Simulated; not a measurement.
# Bands by layer and vacuum level of the (100) face of In (6-atom slab), part 3 of 3

Aim: the bands that angle-resolved photoemission would see on the (100) face of In (6-atom slab), and the vacuum level.

DFT, PBE, plane-wave PAW, default files, scalar-relativistic (the session's first sound run).

So far, work function, upper face (eV): step 3 (relaxation) 3.77; step 4 (layer-resolved bands, DOS and potential) 3.69.

### 5. With spin–orbit coupling

This step: DFT, PBE, plane-wave PAW, default files, with spin-orbit coupling.

Spin–orbit coupling splits and shifts levels of heavy atoms, so the bands are solved again with spinors.

File input.yaml:

```yaml
crystal:
  lattice:
    - [3.25094, 0.0, 0.0]
    - [0.0, 4.9474, 0.0]
    - [0.0, 0.0, 21.12735]
  atoms:
    - { symbol: In, position: [1.0, 1.0, 0.6893554716] }
    - { symbol: In, position: [0.5, 0.5, 0.6169536254] }
    - { symbol: In, position: [1.0, 1.0, 0.538468383] }
    - { symbol: In, position: [0.5, 0.5, 0.461531617] }
    - { symbol: In, position: [1.0, 1.0, 0.3830463746] }
    - { symbol: In, position: [0.5, 0.5, 0.3106445284] }
kpoints:
  mp_grid: { grid: [12, 8, 1] }
  band_path:
    path:
      - [0.5, 0.0, 0.0]
      - [0.0, 0.0, 0.0]
      - [0.0, 0.5, 0.0]
      - [0.5, 0.5, 0.0]
      - [0.5, 0.0, 0.0]
    npoints: 15
scf:
  occupations: { method: fermi_dirac, width: 0.05 }
  n_extra_bands: 22
hamiltonian:
  xc: pbe
  pseudopotentials: { kind: paw_fr }
output:
  forces: true
  write_potential: true
  volumetric_format: []
  fatbands: true
magnetization:
  noncollinear: true
  spin_orbit: true
```

Command:

```sh
dft run input.yaml --threads 4 --pin off --max-ram 12288MiB --backend cpu --events-out ev --progress --plain --runs-dir out
```

Numbers of over 12 decimals in the logs are rounded to 6 here.

The program printed:

```text
[...]
non-collinear run that drives no moment, with spin-orbit: no starting moment large enough to seed its density (crystal.atoms[].spin), no starting occupations that ask for one, no magnetisation constraint and no magnetic field, so the semilocal B_xc is pinned to zero
Crystal: 6 atoms, lattice volume = 339.806 Å³
Basis set: ecut = 420 eV, 6685 PW (Γ), exchange–correlation on 48×72×288 points (8 copies of the dense FFT grid, shifted against one another)
Bands: 100, of which v1, the nominal top of the filled ones, is band 78 counted from 1 (77 counted from 0)
Symmetry: 8 space group operations + 8 with time reversal
[...]
k-points: 35 of 96
Projection manifold: j_resolved (fully-relativistic pseudo-atomic orbitals)
[...]
SCF iter   1: F=—  HF=-33598.199096 eV  |F-HF|=—  |Δ(HF+E_count)|=         —  Δρ=1.02e-2  dr2=2.19e0  dr2_m=0.00e0 (ungated)  ethr=2.73e-3  |M|=0.00e0 ∫|m|=0.00e0 μB  |m|>n=0.0e0 m-floor=0.0e0 τ_xc=0.0e0  β_m=1.00  ⟨swp⟩=2.6  Hψ=10133  notcnv=0  defer=4
[...]
spin=Noncollinear: LDOS preconditioning applied to the charge; magnetization (m_x, m_y, m_z) channels mix plain (no charge-response kernel on spin).
SCF iter   2: F=—  HF=-33597.971618 eV  |F-HF|=—  |Δ(HF+E_count)|=   2.27e-1  Δρ=9.55e-3  dr2=4.45e-1  dr2_m=0.00e0 (ungated)  ethr=2.73e-3  |M|=0.00e0 ∫|m|=0.00e0 μB  |m|>n=0.0e0 m-floor=0.0e0 τ_xc=0.0e0  β_m=0.87  ⟨swp⟩=3.6  Hψ=4720  notcnv=0  defer=196
[...]
SCF iter   9: F=-33597.869598 eV  HF=-33597.869598 eV  |F-HF|=2.85e-9  |Δ(HF+E_count)|=   1.06e-8  Δρ=9.36e-7  dr2=4.40e-9  dr2_m=0.00e0 (ungated)  ethr=1.28e-10  |M|=0.00e0 ∫|m|=0.00e0 μB  |m|>n=0.0e0 m-floor=0.0e0 τ_xc=0.0e0  ⟨swp⟩=9.8  Hψ=11196  notcnv=0
SCF 1 converged in 9 iterations: F = -33597.869598 eV  dr2 = 4.40e-9
[...]
SCF converged after 9 iterations
Magnetization: |M| = 0.0000 μB,  M = (+0.0000, +0.0000, +0.0000) μB
Absolute magnetization: 0.0000 μB (∫|m|)
  site 0: m = (+0.0000, +0.0000, +0.0000) μB, |m| = 0.0000 μB  (R = 1.31 Å)
  site 1: m = (+0.0000, +0.0000, +0.0000) μB, |m| = 0.0000 μB  (R = 1.34 Å)
  site 2: m = (+0.0000, +0.0000, +0.0000) μB, |m| = 0.0000 μB  (R = 1.31 Å)
  site 3: m = (+0.0000, +0.0000, +0.0000) μB, |m| = 0.0000 μB  (R = 1.31 Å)
  site 4: m = (+0.0000, +0.0000, +0.0000) μB, |m| = 0.0000 μB  (R = 1.34 Å)
  site 5: m = (+0.0000, +0.0000, +0.0000) μB, |m| = 0.0000 μB  (R = 1.31 Å)
Free energy (F): -33597.869598 eV
[...]
Internal energy: -33597.840890 eV  (E = F + TS)
E sigma→0 (E₀):  -33597.855244 eV
Entropy (-TS):   -0.028708 eV (-4.785 meV/atom)
Fermi energy:    2.781328 eV
[...]
--- Forces (eV/Å), atoms counted from 1 ---
  atom   1  In     0.00000000     0.00000000    -0.03130638
  atom   2  In     0.00000000     0.00000000     0.05076599
  atom   3  In     0.00000000     0.00000000    -0.11193870
  atom   4  In     0.00000000     0.00000000     0.11193870
  atom   5  In     0.00000000     0.00000000    -0.05076599
  atom   6  In     0.00000000     0.00000000     0.03130638
  max |Σ_I F_I| component: 2.08e-17 eV/Å
--- Band table (eV; the first three rows and the last of 35) ---
  k-point 0: bands = [... 74 lower, 1.5150, 1.5150, 2.2396, 2.2396, 3.1385, 3.1385, 3.3021, 3.3021, ... 18 higher]
  k-point 1: bands = [... 74 lower, 1.8866, 1.8866, 1.9229, 1.9229, 3.2068, 3.2068, 3.5963, 3.5963, ... 18 higher]
  k-point 2: bands = [... 74 lower, 1.1474, 1.1474, 2.9855, 2.9855, 3.2047, 3.2047, 4.1967, 4.1967, ... 18 higher]
  k-point 34: bands = [... 74 lower, 0.7047, 0.7047, 0.9348, 0.9348, 0.9348, 0.9348, 2.1520, 2.1520, ... 18 higher]
```

The job ended after 6 min (4 threads of Arm Neoverse V1, shared host; peak memory 3 GiB; 24 min of CPU time).

This step gave:

```yaml
free_energy: -33597.8696 eV
energy_at_zero_smearing: -33597.8552 eV
smearing_term_ts: 0.02871 eV
fermi_energy: 2.781 eV
work_function_upper_face: 3.707 eV
work_function_lower_face: 3.707 eV
```

Electronic bands along the path, in eV, zero at the Fermi level; # counts the bands kept:

```csv
point,#13,#14,#15,#16,#17,#18,#19,#20
X,0.94,0.94,0.94,0.94,1.08,1.08,1.08,1.08
Γ,-0.54,-0.54,0.36,0.36,0.52,0.52,1.01,1.01
Y,0.07,0.07,0.07,0.07,2.59,2.59,2.59,2.59
S,-1.85,-1.85,-1.85,-1.85,-0.63,-0.63,-0.63,-0.63
X,0.94,0.94,0.94,0.94,1.08,1.08,1.08,1.08
```

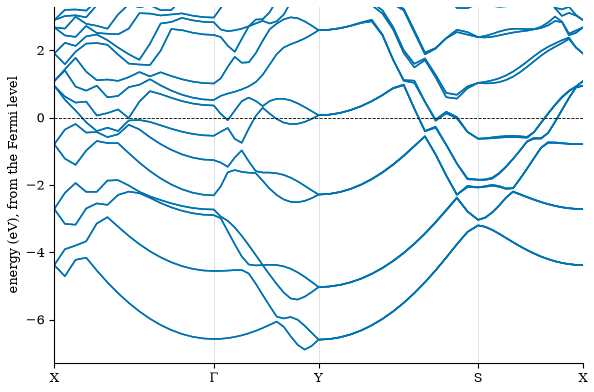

Electronic bands along the path.

Side by side:

```csv
quantity,this run,base run,difference
"work function, upper face (eV)",3.7068,3.6924,0.0144
"work function, lower face (eV)",3.7068,3.6924,0.0144
```

Of the bands kept, 8 cross the Fermi level on this path (spinor bands, one electron each).

### 6. Density and potential on the grid

This step: DFT, PBE, plane-wave PAW, default files, scalar-relativistic.

The density, the localisation function and the potential are written on the grid, to look at the bonding.

File input.yaml:

```yaml
crystal:
  lattice:
    - [3.25094, 0.0, 0.0]
    - [0.0, 4.9474, 0.0]
    - [0.0, 0.0, 21.12735]
  atoms:
    - { symbol: In, position: [1.0, 1.0, 0.6893554716] }
    - { symbol: In, position: [0.5, 0.5, 0.6169536254] }
    - { symbol: In, position: [1.0, 1.0, 0.538468383] }
    - { symbol: In, position: [0.5, 0.5, 0.461531617] }
    - { symbol: In, position: [1.0, 1.0, 0.3830463746] }
    - { symbol: In, position: [0.5, 0.5, 0.3106445284] }
kpoints:
  mp_grid: { grid: [12, 8, 1] }
scf:
  occupations: { method: fermi_dirac, width: 0.05 }
  n_extra_bands: 8
hamiltonian:
  xc: pbe
  pseudopotentials: { kind: paw }
output:
  forces: true
  write_density: true
  write_potential: true
  elf: true
  volumetric_format: npy
```

The program printed:

```text
[...]
Crystal: 6 atoms, lattice volume = 339.806 Å³
Basis set: ecut = 420 eV, 6685 PW (Γ), exchange–correlation on 48×72×288 points (8 copies of the dense FFT grid, shifted against one another)
Bands: 47, of which v1, the nominal top of the filled ones, is band 39 counted from 1 (38 counted from 0)
Symmetry: 8 space group operations
[...]
k-points: 35 of 96
[...]
SCF iter   1: F=—  HF=-33586.359727 eV  |F-HF|=—  |Δ(HF+E_count)|=         —  Δρ=9.81e-4  dr2=9.95e-3  ethr=1.77e-3  ⟨swp⟩=7.0  Hψ=6296  notcnv=0  defer=11
[...]
SCF iter   6: F=-33586.352474 eV  HF=-33586.352474 eV  |F-HF|=1.02e-8  |Δ(HF+E_count)|=   1.32e-6  Δρ=3.94e-6  dr2=5.32e-8  ethr=1.28e-10  ⟨swp⟩=15.8  Hψ=14893  notcnv=0
SCF 1 converged in 6 iterations: F = -33586.352474 eV  dr2 = 5.32e-8
[...]
SCF converged after 6 iterations
Free energy (F): -33586.352474 eV
[...]
Internal energy: -33586.324293 eV  (E = F + TS)
E sigma→0 (E₀):  -33586.338384 eV
Entropy (-TS):   -0.028181 eV (-4.697 meV/atom)
Fermi energy:    2.797731 eV
[...]
--- Forces (eV/Å), atoms counted from 1 ---
  atom   1  In     0.00000000     0.00000000    -0.02524149
  atom   2  In     0.00000000     0.00000000     0.05141404
  atom   3  In     0.00000000     0.00000000    -0.10603980
  atom   4  In     0.00000000     0.00000000     0.10603980
  atom   5  In     0.00000000     0.00000000    -0.05141404
  atom   6  In     0.00000000     0.00000000     0.02524149
  max |Σ_I F_I| component: 3.47e-18 eV/Å
--- Band table (eV; the first three rows and the last of 35) ---
  k-point 0: bands = [... 35 lower, 0.0440, 0.4808, 1.5325, 2.2542, 3.1374, 3.3025, 3.7997, 5.2428, ... 4 higher]
  k-point 1: bands = [... 35 lower, -0.6694, 1.1868, 1.8978, 1.9321, 3.2222, 3.5904, 4.4552, 5.0176, ... 4 higher]
  k-point 2: bands = [... 35 lower, -1.5983, 0.7892, 1.1533, 2.9989, 3.2122, 4.2091, 5.2480, 5.6144, ... 4 higher]
  k-point 34: bands = [... 35 lower, -0.2499, 0.7185, 0.7185, 0.9266, 0.9266, 2.1734, 2.1734, 3.8144, ... 4 higher]
```

The job ended after 9.2 s (4 threads; peak memory 0.97 GiB; 36 s of CPU time).

Numbers from this step:

```
free energy               : -33586.3525 eV
energy at zero smearing   : -33586.3384 eV
smearing term TS          : 0.02818 eV
Fermi energy              : 2.798 eV
work function, upper face : 3.692 eV
work function, lower face : 3.692 eV
```

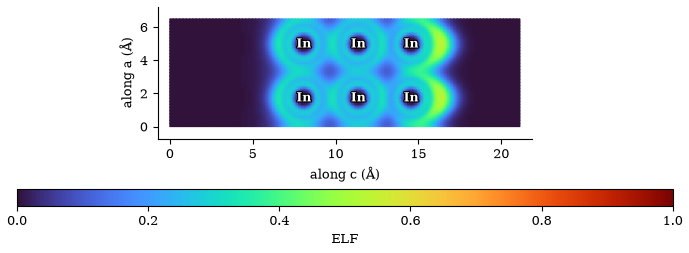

ELF in the ca plane at fractional y = 0.000, with atoms of In within 0.2 Å of it. It is the smooth field of the valence electrons, not physical close to the nuclei. The map starts off the cell's origin, so that atoms lie inside it.

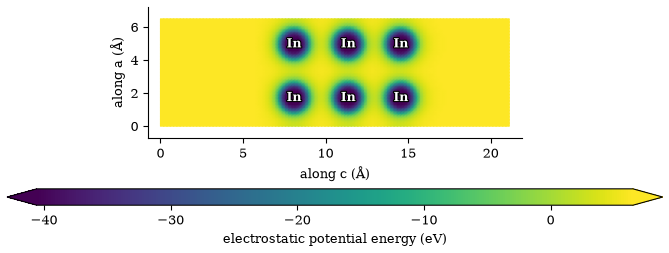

Electrostatic potential energy in the ca plane at fractional y = 0.000, with atoms of In within 0.2 Å of it. With pseudopotentials it is smooth inside the atoms' cores, unlike the true potential. The map starts off the cell's origin, so that atoms lie inside it.

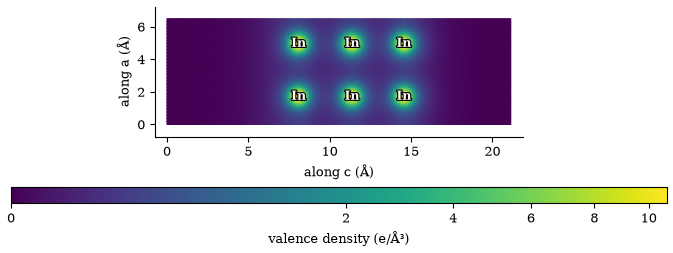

Valence density in the ca plane at fractional y = 0.000, with atoms of In within 0.2 Å of it. It is the smooth field of the valence electrons, not physical close to the nuclei. The map starts off the cell's origin, so that atoms lie inside it. The colour scale is stretched toward low values.

### 7. Spin texture

This step: DFT, PBE, plane-wave PAW, default files, with spin-orbit coupling.

Spinor states on a small grid round the zone centre. With an inversion centre and no moments every level is a pair of opposite spins, so no net spin is expected.

input.yaml: that of step 6 with these lines changed.

```diff
@@ -14,13 +14,27 @@
   mp_grid: { grid: [12, 8, 1] }
+  band_path:
+    path:
+      - [-0.0776105, -0.1181105, 0.0]
+      - [-0.0582079, -0.1181105, 0.0]
+      - [-0.0388052, -0.1181105, 0.0]
+      - [-0.0194026, -0.1181105, 0.0]
+      - [0.0, -0.1181105, 0.0]
+      - [0.0194026, -0.1181105, 0.0]
+      # [... 73 more points ...]
+      - [0.0582079, 0.1181105, 0.0]
+      - [0.0776105, 0.1181105, 0.0]
+    npoints: 1
 scf:
   occupations: { method: fermi_dirac, width: 0.05 }
-  n_extra_bands: 8
+  n_extra_bands: 22
 hamiltonian:
   xc: pbe
-  pseudopotentials: { kind: paw }
+  pseudopotentials: { kind: paw_fr }
 output:
   forces: true
-  write_density: true
   write_potential: true
-  elf: true
-  volumetric_format: npy
+  volumetric_format: []
+  fatbands: true
+magnetization:
+  noncollinear: true
+  spin_orbit: true
```

The program printed:

```text
[...]
Crystal: 6 atoms, lattice volume = 339.806 Å³
Basis set: ecut = 420 eV, 6685 PW (Γ), exchange–correlation on 48×72×288 points (8 copies of the dense FFT grid, shifted against one another)
Bands: 100, of which v1, the nominal top of the filled ones, is band 78 counted from 1 (77 counted from 0)
Symmetry: 8 space group operations + 8 with time reversal
[...]
k-points: 35 of 96
Projection manifold: j_resolved (fully-relativistic pseudo-atomic orbitals)
[...]
SCF iter   9: F=-33597.869598 eV  HF=-33597.869598 eV  |F-HF|=2.85e-9  |Δ(HF+E_count)|=   1.06e-8  Δρ=9.36e-7  dr2=4.40e-9  dr2_m=0.00e0 (ungated)  ethr=1.28e-10  |M|=0.00e0 ∫|m|=0.00e0 μB  |m|>n=0.0e0 m-floor=0.0e0 τ_xc=0.0e0  ⟨swp⟩=9.8  Hψ=11196  notcnv=0
SCF 1 converged in 9 iterations: F = -33597.869598 eV  dr2 = 4.40e-9
[...]
SCF converged after 9 iterations
Magnetization: |M| = 0.0000 μB,  M = (+0.0000, +0.0000, +0.0000) μB
Absolute magnetization: 0.0000 μB (∫|m|)
  site 0: m = (+0.0000, +0.0000, +0.0000) μB, |m| = 0.0000 μB  (R = 1.31 Å)
  site 1: m = (+0.0000, +0.0000, +0.0000) μB, |m| = 0.0000 μB  (R = 1.34 Å)
  site 2: m = (+0.0000, +0.0000, +0.0000) μB, |m| = 0.0000 μB  (R = 1.31 Å)
  site 3: m = (+0.0000, +0.0000, +0.0000) μB, |m| = 0.0000 μB  (R = 1.31 Å)
  site 4: m = (+0.0000, +0.0000, +0.0000) μB, |m| = 0.0000 μB  (R = 1.34 Å)
  site 5: m = (+0.0000, +0.0000, +0.0000) μB, |m| = 0.0000 μB  (R = 1.31 Å)
Free energy (F): -33597.869598 eV
[...]
Internal energy: -33597.840890 eV  (E = F + TS)
E sigma→0 (E₀):  -33597.855244 eV
Entropy (-TS):   -0.028708 eV (-4.785 meV/atom)
Fermi energy:    2.781328 eV
[...]
--- Forces (eV/Å), atoms counted from 1 ---
  atom   1  In     0.00000000     0.00000000    -0.03130638
  atom   2  In     0.00000000     0.00000000     0.05076599
  atom   3  In     0.00000000     0.00000000    -0.11193870
  atom   4  In     0.00000000     0.00000000     0.11193870
  atom   5  In     0.00000000     0.00000000    -0.05076599
  atom   6  In     0.00000000     0.00000000     0.03130638
  max |Σ_I F_I| component: 2.08e-17 eV/Å
--- Band table (eV; the first three rows and the last of 35) ---
  k-point 0: bands = [... 74 lower, 1.5150, 1.5150, 2.2396, 2.2396, 3.1385, 3.1385, 3.3021, 3.3021, ... 18 higher]
  k-point 1: bands = [... 74 lower, 1.8866, 1.8866, 1.9229, 1.9229, 3.2068, 3.2068, 3.5963, 3.5963, ... 18 higher]
  k-point 2: bands = [... 74 lower, 1.1474, 1.1474, 2.9855, 2.9855, 3.2047, 3.2047, 4.1967, 4.1967, ... 18 higher]
  k-point 34: bands = [... 74 lower, 0.7047, 0.7047, 0.9348, 0.9348, 0.9348, 0.9348, 2.1520, 2.1520, ... 18 higher]
```

It took 7.7 min on 4 threads; peak memory 3.5 GiB; 31 min of CPU time.

This step gave:

| Property | Result |
| --- | --- |
| free energy | -33597.8696 eV |
| energy at zero smearing | -33597.8552 eV |
| smearing term TS | 0.02871 eV |
| Fermi energy | 2.781 eV |
| work function, upper face | 3.707 eV |
| work function, lower face | 3.707 eV |

The spin that the program lists for each member of a degenerate pair is arbitrary, and the pair's sum vanishes, so no texture is drawn.

### 8. What came out

| Property | Result |
| --- | --- |
| work function | 3.69 eV |

In words: The Fermi level of the (100) face of In (6-atom slab) lies 3.69 eV below the vacuum. No level with weight over 0.3 between −3.0 and 3.0 eV at the labelled points has over 36 % of its weight in the top region and under 6 % in the middle, the test used here for a surface state; levels near these limits can still be surface states of a thicker slab. At 21.2 eV the valence spectrum has its highest listed peaks within 10.8 eV at 0.7 eV (In 5p) and 4.2 eV (In 5p). The shell named is the one with most of the intensity, cross sections included, not always the one with most states there. In the main run, from 1486.7 eV towards hard X-rays the In 5s share grows by 8 points, as its cross section falls more slowly with photon energy than those of the shells it gains on. With spin-orbit coupling on, the work function stays within 0.02 eV. Semilocal functionals put filled localised shells such as In 4d too near the top of the filled states. Runs of this task that aren't shown: a run on the same cell and settings as one shown. Small or evenly spaced maxima in the DOS and spectra can be ripples of the k-mesh or the slab's few quantum-well levels. The slab's own atoms span 8.0 Å, so bulk bands appear as a few quantum-well levels, and states of the two faces can mix.

[Logs are printed without paths, hosts, clocks, repeated set-up lines and the standing remarks that a program may print on its own settings, such as how far it seeks lower states.]

[Hosts, paths, dates, database ids (printed as entryN), source tags and the programs' standing remarks are cut or masked in the printed files.]

[Maps of the electrostatic potential energy from the program leave out the sawtooth potential of an applied field or a dipole correction, so their vacuum need not be flat; work functions include it.]
